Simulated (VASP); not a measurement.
ZrS3: single-point calculation

The run: single-point calculation of ZrS3 (P1, 8 atoms in the cell). Method and program: Kohn-Sham DFT of a periodic cell, PBE, VASP PAW PBE potentials, hard, no spin polarisation (VASP 6.6.1).

The structure derives from a Materials Project entry. It belongs to a series of runs on one base structure; here: mixing = MAXMIX=10; atoms moved at random by about 0.02 A.

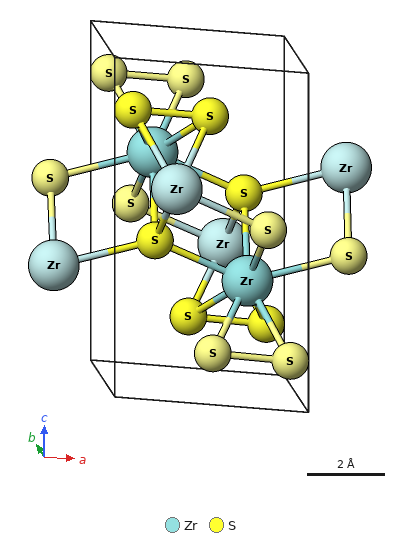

**Figure 1.** The structure (ball-and-stick view of the cell of the calculation, seen slightly off an axis; neighbours outside the cell are drawn fainter). Near neighbours in the crystal (not all of them lie inside the picture): Zr has 8 S at 2.59 to 2.77 Å; S has 1 S at 2.06 to 2.08 Å and 2 Zr at 2.60 to 2.65 Å; S has 4 Zr at 2.59 to 2.77 Å.

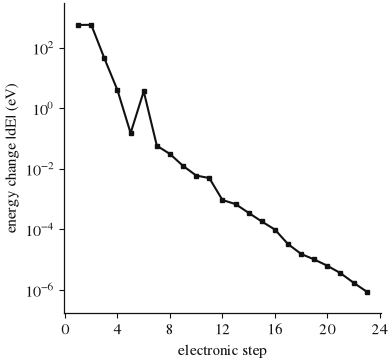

**Figure 2.** Convergence of the self-consistent field: energy change |dE| against the electronic step. It takes 23 electronic steps. The density is held fixed in the first few steps, and dE rises again when its update begins.

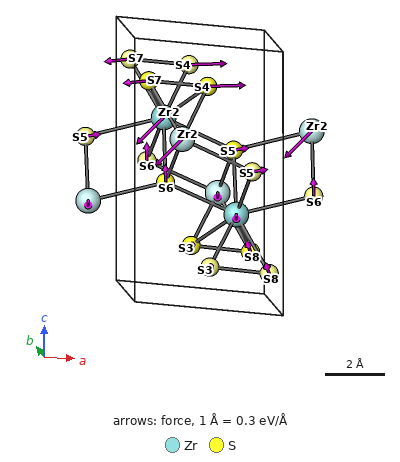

**Figure 3.** Forces on the atoms as pink arrows (ball-and-stick view of the cell of the calculation, seen slightly off an axis; neighbours outside the cell are drawn fainter; atoms are numbered from 1 in the order of the input). The largest act on Zr2 (0.40 eV/Å); S4 (0.40 eV/Å); S7 (0.28 eV/Å); Zr1 (0.24 eV/Å), among others. The geometry is not a stationary point of this energy.

The input and output of the run follow.

INCAR:
```
PREC = Accurate
ENCUT = 900
EDIFF = 1E-6
ISMEAR = 0
SIGMA = 0.02
LREAL = False
LASPH = True
NELM = 100
ALGO = Fast
ISIF = 2
LWAVE = False
LCHARG = False
GGA = PE
NBANDS = 40
MAXMIX = 10
```

KPOINTS:
```
Automatic mesh
0
Gamma
  4 5 3
```

POSCAR:
```
ZrS3
1.0
    5.1784842734      0.0000000000      0.0000000000
    0.0000000000      3.6516246600      0.0000000000
   -1.1882176588      0.0000000000      9.1208161970
Zr S
2 6
Direct
    0.7154800000      0.2442380000      0.3484110000
    0.2886060000      0.7501840000      0.6529390000
    0.4742820000      0.7500500000      0.1771530000
    0.5231680000      0.2508240000      0.8239320000
    0.7607330000      0.7523430000      0.5532060000
    0.2382180000      0.2489150000      0.4450700000
    0.1255830000      0.2533160000      0.8242360000
    0.8750390000      0.7502270000      0.1733850000
```

Run as:
```bash
cat potpaw_PBE.64/Zr_sv/POTCAR potpaw_PBE.64/S_h/POTCAR > POTCAR
mpirun -np 1 vasp_std > vasp.out
```

OSZICAR:
```
N       E                     dE             d eps       ncg     rms          rms(c)
DAV:   1     0.569707820447E+03    0.56971E+03   -0.38433E+04  2480   0.210E+03
DAV:   2    -0.595035652551E+01   -0.57566E+03   -0.55684E+03  2952   0.407E+02
DAV:   3    -0.510467825970E+02   -0.45096E+02   -0.44623E+02  3624   0.997E+01
DAV:   4    -0.550023933631E+02   -0.39556E+01   -0.39485E+01  4504   0.227E+01
DAV:   5    -0.551548203113E+02   -0.15243E+00   -0.15241E+00  3336   0.397E+00    0.213E+01
RMM:   6    -0.514908584467E+02    0.36640E+01   -0.83797E+00  2932   0.107E+01    0.893E+00
RMM:   7    -0.515491764541E+02   -0.58318E-01   -0.45331E+00  3572   0.657E+00    0.238E+00
RMM:   8    -0.515180278669E+02    0.31149E-01   -0.74761E-01  3353   0.418E+00    0.174E+00
RMM:   9    -0.515305763226E+02   -0.12548E-01   -0.44457E-01  4264   0.246E+00    0.991E-01
RMM:  10    -0.515245262353E+02    0.60501E-02   -0.93806E-02  4005   0.128E+00    0.332E-01
RMM:  11    -0.515295069573E+02   -0.49807E-02   -0.51729E-02  4506   0.725E-01    0.297E-01
RMM:  12    -0.515304463007E+02   -0.93934E-03   -0.17037E-02  4389   0.420E-01    0.129E-01
RMM:  13    -0.515311349741E+02   -0.68867E-03   -0.80380E-03  4431   0.297E-01    0.336E-02
RMM:  14    -0.515314878990E+02   -0.35292E-03   -0.37943E-03  4690   0.175E-01    0.639E-02
RMM:  15    -0.515316711870E+02   -0.18329E-03   -0.18952E-03  4793   0.111E-01    0.573E-02
RMM:  16    -0.515317702707E+02   -0.99084E-04   -0.99134E-04  4673   0.776E-02    0.701E-02
RMM:  17    -0.515318031946E+02   -0.32924E-04   -0.39700E-04  4602   0.589E-02    0.570E-02
RMM:  18    -0.515318187079E+02   -0.15513E-04   -0.20936E-04  4473   0.575E-02    0.120E-02
RMM:  19    -0.515318289109E+02   -0.10203E-04   -0.10246E-04  4578   0.290E-02    0.144E-02
RMM:  20    -0.515318352209E+02   -0.63100E-05   -0.52152E-05  4380   0.215E-02    0.532E-03
RMM:  21    -0.515318388256E+02   -0.36048E-05   -0.26271E-05  3737   0.149E-02    0.137E-03
RMM:  22    -0.515318405618E+02   -0.17361E-05   -0.14970E-05  3203   0.112E-02    0.126E-03
RMM:  23    -0.515318414433E+02   -0.88159E-06   -0.82951E-06  3113   0.926E-03
   1 F= -.51531841E+02 E0= -.51531841E+02  d E =-.803681E-11
```

Parts of OUTCAR:
```
PREC = Accurate
   ENCUT = 900
   EDIFF = 1E-6
   ISMEAR = 0
   LREAL = False
   LASPH = True
   NELM = 100
   ISIF = 2
   GGA = PE

 Found     31 irreducible k-points:

 Following reciprocal coordinates:
            Coordinates               Weight
  0.000000  0.000000  0.000000      1.000000
  0.250000  0.000000 -0.000000      2.000000
  0.500000  0.000000 -0.000000      1.000000
  0.000000  0.200000  0.000000      2.000000
  0.250000  0.200000 -0.000000      2.000000
 -0.250000  0.200000  0.000000      2.000000
   k-points           NKPTS =     31   k-points in BZ     NKDIM =     31   number of bands    NBANDS=     40
   number of dos      NEDOS =    301   number of ions     NIONS =      8
   total plane-waves  NPLWV = 174960
   dimension x,y,z NGX =    54 NGY =   36 NGZ =   90
   dimension x,y,z NGXF=   108 NGYF=   72 NGZF=  180
   ions per type =               2   6
   NGX,Y,Z   is equivalent  to a cutoff of  17.34, 16.39, 16.27 a.u.
   NGXF,Y,Z  is equivalent  to a cutoff of  34.67, 32.78, 32.53 a.u.
 SYSTEM =  unknown system
   PREC   = accura    normal or accurate (medium, high low for compatibility)
   ISTART =      0    job   : 0-new  1-cont  2-samecut
   ICHARG =      2    charge: 1-file 2-atom 10-const
   ISPIN  =      1    spin polarized calculation?
   LNONCOLLINEAR =      F non collinear calculations
   LSORBIT =      F    spin-orbit coupling
   LASPH  =      T    aspherical Exc in radial PAW
   ENCUT  =  900.0 eV  66.15 Ry    8.13 a.u.  12.67  8.93 22.50*2*pi/ulx,y,z
   NELM   =    100;   NELMIN=  2; NELMDL= -5     # of ELM steps
   EDIFF  = 0.1E-05   stopping-criterion for ELM
   LREAL  =      F    real-space projection
   EDIFFG = 0.1E-04   stopping-criterion for IOM
   NSW    =      0    number of steps for IOM
   IBRION =     -1    ionic relax: 0-MD 1-quasi-New 2-CG
   NFREE  =      0    steps in history (QN), initial steepest desc. (CG)
   ISIF   =      2    stress and relaxation
   ISYM   =      2    0-nonsym 1-usesym 2-fastsym
   POTIM  = 0.5000    time-step for ionic-motion
   TEBEG  =    0.0;   TEEND  =   0.0 temperature during run
   PSTRESS=    0.0 pullay stress
   NELECT =      60.0000    total number of electrons
   NUPDOWN=      -1.0000    fix difference up-down
   EMIN   =  10.00;   EMAX   =-10.00  energy-range for DOS
   EFERMI =   0.00;   METHOD = LEGACY
   ISMEAR =     0;   SIGMA  =   0.02  broadening in eV -4-tet -1-fermi 0-gaus
   EFERMI_NEDOS =   21; number of points for ismear=-14 and -15
   IALGO  =     68    algorithm
   IMIX   =      4    mixing-type and parameters
     AMIX     =   0.40;   BMIX     =  1.00
     AMIX_MAG =   1.60;   BMIX_MAG =  1.00
  volume/ion in A,a.u.               =      21.56       145.49
  Fermi-wavevector in a.u.,A,eV,Ry     =   1.151378  2.175788 18.036838  1.325670
  Thomas-Fermi vector in A             =   2.288036
   LORBIT       =      0    0 simple, 1 ext, 2 COOP (PROOUT), +10 PAW based schemes
   GGA     = PE    functional components
   LHFCALC =     F    Hartree Fock is set to
   AEXX    =    0.0000 exact exchange contribution
   IVDW    =     0    specifies the selected vdW correction
   LEPSILON=     F    determine dielectric tensor
   LRPA    =     F    only Hartree local field effects (RPA)
 non-spin polarized calculation
 RMM-DIIS sequential band-by-band and
 Gauss-broadening in eV      SIGMA  =   0.02
  energy-cutoff  :      900.00
  volume of cell :      172.47
 maximum number of plane-waves:     10600
 NGX is ok and might be reduce to    54
   NGX = 25   NGY = 17   NGZ = 45

 number of electron      60.0000001 magnetization

 Free energy of the ion-electron system (eV)
  ---------------------------------------------------
  ext. energy  EPLUGINS =         0.00000000
  ---------------------------------------------------
  free energy    TOTEN  =       -51.53184144 eV

  energy without entropy =      -51.53184144  energy(sigma->0) =      -51.53184144

 E-fermi :   5.2979     XC(G=0):  -9.7187     alpha+bet :-11.7973

 val. band max:        5.2138366781   @ k =   0.2500   0.0000  -0.0000
 cond. band min:       6.3440743574   @ k =   0.0000   0.0000   0.3333
 fundamental gap:      1.1302376793
 Fermi energy:         5.2978876234

 k-point     1 :       0.0000    0.0000    0.0000
  band No.  band energies     occupation
      1     -43.4580      2.00000
      2     -43.4382      2.00000
      3     -21.6131      2.00000
      4     -21.5673      2.00000
      5     -21.4647      2.00000
      6     -21.4400      2.00000
      7     -21.3927      2.00000
      8     -21.3591      2.00000
      9      -9.7184      2.00000
     10      -9.4311      2.00000
     11      -7.0765      2.00000
     12      -5.9969      2.00000
     13      -4.8071      2.00000
     14      -4.7689      2.00000
     15      -0.3848      2.00000
     16      -0.0806      2.00000
     17       0.7366      2.00000
     18       0.9860      2.00000
     19       1.0627      2.00000
     20       1.7142      2.00000
     21       1.9049      2.00000
     22       2.9368      2.00000
     23       3.3386      2.00000
     24       4.2373      2.00000
     25       4.7159      2.00000
     26       4.7225      2.00000
     27       4.7794      2.00000
     28       4.8759      2.00000
     29       5.1117      2.00000
     30       5.1600      2.00000
     31       6.4146      0.00000
     32       6.8001      0.00000
     33       8.5359      0.00000
     34       8.6725      0.00000
     35       8.9362      0.00000
     36       9.1961      0.00000
     37       9.2857      0.00000
     38       9.3847      0.00000
     39       9.4170      0.00000
     40      10.0289      0.00000

 k-point     2 :       0.2500    0.0000   -0.0000
  band No.  band energies     occupation
      1     -43.4579      2.00000
      2     -43.4382      2.00000
      3     -21.6091      2.00000
      4     -21.5733      2.00000
      5     -21.4641      2.00000
      6     -21.4405      2.00000
      7     -21.3924      2.00000
      8     -21.3649      2.00000
      9      -9.6206      2.00000
     10      -9.3624      2.00000
     11      -6.9118      2.00000
     12      -6.1753      2.00000
     13      -5.2136      2.00000
     14      -5.1059      2.00000
     15       0.2682      2.00000
     16       0.4441      2.00000
     17       0.9728      2.00000
     18       1.2115      2.00000
     19       1.6613      2.00000
     20       1.7704      2.00000
     21       1.9402      2.00000
     22       2.9100      2.00000
     23       3.3799      2.00000
     24       3.7320      2.00000
     25       3.9308      2.00000
     26       4.1975      2.00000
     27       4.8315      2.00000
     28       4.8942      2.00000
     29       5.0348      2.00000
     30       5.2138      2.00000
     31       6.6110      0.00000
     32       6.8144      0.00000
     33       7.7949      0.00000
     34       8.1871      0.00000
     35       8.4424      0.00000
     36       8.8245      0.00000
     37       8.9610      0.00000
     38       9.0688      0.00000
     39       9.7234      0.00000
     40       9.8392      0.00000

 k-point     3 :       0.5000    0.0000   -0.0000
  band No.  band energies     occupation
      1     -43.4578      2.00000
      2     -43.4382      2.00000
      3     -21.6031      2.00000
      4     -21.5812      2.00000
      5     -21.4635      2.00000
      6     -21.4409      2.00000
      7     -21.3911      2.00000
      8     -21.3716      2.00000
      9      -9.5094      2.00000
     10      -9.2915      2.00000
     11      -6.5715      2.00000
     12      -6.5362      2.00000
     13      -5.5372      2.00000
     14      -5.4216      2.00000
     15       0.6267      2.00000
     16       0.9955      2.00000
     17       1.4943      2.00000
     18       1.5765      2.00000
     19       1.8284      2.00000
     20       1.9770      2.00000
     21       2.7810      2.00000
     22       2.8626      2.00000
     23       3.0526      2.00000
     24       3.1290      2.00000
     25       3.6006      2.00000
     26       3.6625      2.00000
     27       4.6718      2.00000
     28       4.9756      2.00000
     29       5.0275      2.00000
     30       5.0792      2.00000
     31       6.6655      0.00000
     32       6.8079      0.00000
     33       6.9221      0.00000
     34       7.0472      0.00000
     35       8.1397      0.00000
     36       8.1804      0.00000
     37       8.9110      0.00000
     38       8.9778      0.00000
     39       9.6116      0.00000
     40       9.7190      0.00000

 k-point     4 :       0.0000    0.2000    0.0000
  band No.  band energies     occupation
      1     -43.4542      2.00000
      2     -43.4346      2.00000
      3     -21.5944      2.00000
      4     -21.5645      2.00000
      5     -21.5318      2.00000
      6     -21.5120      2.00000
      7     -21.3832      2.00000
      8     -21.3535      2.00000
      9      -9.5861      2.00000
     10      -9.3460      2.00000
     11      -6.9601      2.00000
     12      -5.9974      2.00000
     13      -4.7424      2.00000
     14      -4.7039      2.00000
     15      -0.1923      2.00000
     16      -0.1183      2.00000
     17       0.9339      2.00000
     18       0.9586      2.00000
     19       1.2878      2.00000
     20       1.4842      2.00000
     21       1.8326      2.00000
     22       2.6355      2.00000
     23       2.7697      2.00000
     24       3.9788      2.00000
     25       4.0414      2.00000
     26       4.1572      2.00000
     27       4.3075      2.00000
     28       4.5847      2.00000
     29       4.6792      2.00000
     30       4.7021      2.00000
     31       7.2627      0.00000
     32       7.5600      0.00000
     33       8.6868      0.00000
     34       8.7554      0.00000
     35       8.8740      0.00000
     36       8.9581      0.00000
     37       9.2658      0.00000
     38       9.3409      0.00000
     39       9.7112      0.00000
     40      10.0126      0.00000

 k-point     5 :       0.2500    0.2000   -0.0000
  band No.  band energies     occupation
      1     -43.4542      2.00000
      2     -43.4345      2.00000
      3     -21.5916      2.00000
      4     -21.5647      2.00000
      5     -21.5346      2.00000
      6     -21.5136      2.00000
      7     -21.3834      2.00000
      8     -21.3585      2.00000
      9      -9.5005      2.00000
     10      -9.2731      2.00000
     11      -6.8002      2.00000
     12      -6.1252      2.00000
     13      -5.1423      2.00000
     14      -5.0554      2.00000
     15       0.4103      2.00000
     16       0.5753      2.00000
     17       1.0937      2.00000
     18       1.2691      2.00000
     19       1.4834      2.00000
     20       1.5581      2.00000
     21       1.7844      2.00000
     22       2.8238      2.00000
     23       2.8820      2.00000
     24       3.0038      2.00000
     25       3.9097      2.00000
     26       4.0299      2.00000
     27       4.2402      2.00000
     28       4.3551      2.00000
     29       4.6565      2.00000
     30       4.7790      2.00000
     31       7.4242      0.00000
     32       7.5125      0.00000
     33       8.1677      0.00000
     34       8.2357      0.00000
     35       8.4182      0.00000
     36       8.9006      0.00000
     37       9.0266      0.00000
     38       9.2227      0.00000
     39       9.3541      0.00000
     40       9.8021      0.00000

 k-point     6 :      -0.2500    0.2000    0.0000
  band No.  band energies     occupation
      1     -43.4542      2.00000
      2     -43.4345      2.00000
      3     -21.5916      2.00000
      4     -21.5646      2.00000
      5     -21.5346      2.00000
      6     -21.5136      2.00000
      7     -21.3834      2.00000
      8     -21.3585      2.00000
      9      -9.5004      2.00000
     10      -9.2732      2.00000
     11      -6.8005      2.00000
     12      -6.1252      2.00000
     13      -5.1421      2.00000
     14      -5.0557      2.00000
     15       0.4142      2.00000
     16       0.5799      2.00000
     17       1.0890      2.00000
     18       1.2685      2.00000
     19       1.4841      2.00000
     20       1.5593      2.00000
     21       1.7768      2.00000
     22       2.8196      2.00000
     23       2.8760      2.00000
     24       3.0187      2.00000
     25       3.9053      2.00000
     26       4.0352      2.00000
     27       4.2351      2.00000
     28       4.3536      2.00000
     29       4.6597      2.00000
     30       4.7809      2.00000
     31       7.4222      0.00000
     32       7.5149      0.00000
     33       8.1626      0.00000
     34       8.2454      0.00000
     35       8.4132      0.00000
     36       8.8959      0.00000
     37       9.0235      0.00000
     38       9.2214      0.00000
     39       9.3648      0.00000
     40       9.7748      0.00000

 [... further k-points ...]

------------------------ aborting loop because EDIFF is reached ----------------------------------------

  FORCE on cell =-STRESS in cart. coord.  units (eV):
  Direction    XX          YY          ZZ          XY          YZ          ZX
  --------------------------------------------------------------------------------------
  -------------------------------------------------------------------------------------
  Total        1.0413472      0.2951605      0.4068341      0.0270652     -0.0996357      0.2295340
  in kB        9.6734999      2.7418670      3.7792484      0.2514198     -0.9255571      2.1322348
  external PRESSURE =       5.3982051 kB  Pullay stress =       0.0000000 kB

 VOLUME and BASIS-vectors are now :
 -----------------------------------------------------------------------------
  energy-cutoff  :      900.00
  volume of cell :      172.47
      direct lattice vectors                 reciprocal lattice vectors
     5.178484273  0.000000000  0.000000000     0.193106698  0.000000000  0.025157046
     0.000000000  3.651624660  0.000000000     0.000000000  0.273850708  0.000000000
    -1.188217659  0.000000000  9.120816197     0.000000000  0.000000000  0.109639311

 POSITION                                       TOTAL-FORCE (eV/Angst)
 -----------------------------------------------------------------------------------
      3.29111      0.89187      3.17779         0.050149      0.204306     -0.108075
      0.71871      2.73939      5.95534        -0.242568      0.041410     -0.318377
      2.24557      2.73890      1.61578         0.022630     -0.059464      0.038549
      1.73021      0.91592      7.51493         0.393903     -0.022577      0.052990
      3.28211      2.74727      5.04569         0.150286     -0.081834      0.056936
      0.70477      0.90894      4.05940        -0.025510      0.007242      0.195540
     -0.32904      0.92501      7.51771        -0.278112     -0.036446     -0.046838
      4.32536      2.73955      1.58141        -0.070778     -0.052636      0.129275
 -----------------------------------------------------------------------------------
    total drift:                                0.000049     -0.000480     -0.000141

  FREE ENERGIE OF THE ION-ELECTRON SYSTEM (eV)
  ---------------------------------------------------
  free  energy   TOTEN  =       -51.5318414433 eV

  energy  without entropy=      -51.5318414433  energy(sigma->0) =      -51.53184144
```

CONTCAR:
```
ZrS3
   1.00000000000000
     5.1784842733999996    0.0000000000000000    0.0000000000000000
     0.0000000000000000    3.6516246600000000    0.0000000000000000
    -1.1882176588000000    0.0000000000000000    9.1208161969999999
  Zr              S
     2     6
Direct
     0.7154799999999994    0.2442380000000028    0.3484109999999987
     0.2886060000000015    0.7501839999999973    0.6529390000000035
     0.4742820000000023    0.7500500000000017    0.1771529999999970
     0.5231679999999983    0.2508240000000015    0.8239319999999992
     0.7607330000000019    0.7523430000000033    0.5532060000000030
     0.2382180000000034    0.2489149999999967    0.4450700000000012
     0.1255829999999989    0.2533159999999981    0.8242359999999991
     0.8750390000000010    0.7502270000000024    0.1733850000000032

  0.00000000E+00  0.00000000E+00  0.00000000E+00
  0.00000000E+00  0.00000000E+00  0.00000000E+00
  0.00000000E+00  0.00000000E+00  0.00000000E+00
  0.00000000E+00  0.00000000E+00  0.00000000E+00
  0.00000000E+00  0.00000000E+00  0.00000000E+00
  0.00000000E+00  0.00000000E+00  0.00000000E+00
  0.00000000E+00  0.00000000E+00  0.00000000E+00
  0.00000000E+00  0.00000000E+00  0.00000000E+00
```

Results in brief:

```tsv
quantity	value
outcome	converged
space group (tolerance 0.01 Å)	P1 (1)
electrons treated	60
free energy	−51.5318 eV
Fermi energy	5.298 eV
gap on the k-point mesh	1.13 eV
pressure	0.54 GPa
largest force (length of the vector)	0.402 eV/Å
hardware	1 thread of AMD EPYC (Zen 5), 176 GiB of memory available, shared host
wall time	9.4 min
peak memory	0.62 GiB
```
